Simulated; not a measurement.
# Second-order quadrupolar lines: ³³S in Na₂SO₄

Thenardite (Na₂SO₄), space group Fddd, No. 70. The field gradients at the nuclei come from a PBEsol calculation by the program. ³³S has spin 3/2. Drawn is its central transition under fast spinning, to second order in the quadrupolar coupling, with 0.25 ppm of broadening; dotted lines mark the isotropic shift.

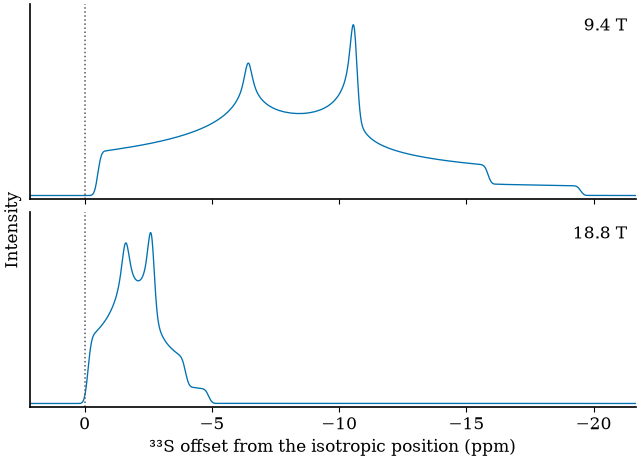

```
site        neighbours  atoms in the computed cell  C_Q (MHz)     η
   S  four O at 1.49 Å                           2       0.53  0.56
```

One site gives one such line: its steps and horns come from crystallites in all orientations, not from several sites. The second-order effect pulls the line to the right of its isotropic position, the centre of gravity of S by 8.2 ppm at 9.4 T and by 2.0 ppm at 18.8 T. In ppm it falls with the square of the field, so the line also narrows by the same factor, 4.0.

Run time: 1.5 s on 8 threads of Arm Neoverse V2, shared host (SCF and fields at the nuclei, PBEsol, Na2SO4, 14 atoms, k-mesh 4×4×4, cutoff 420 eV).
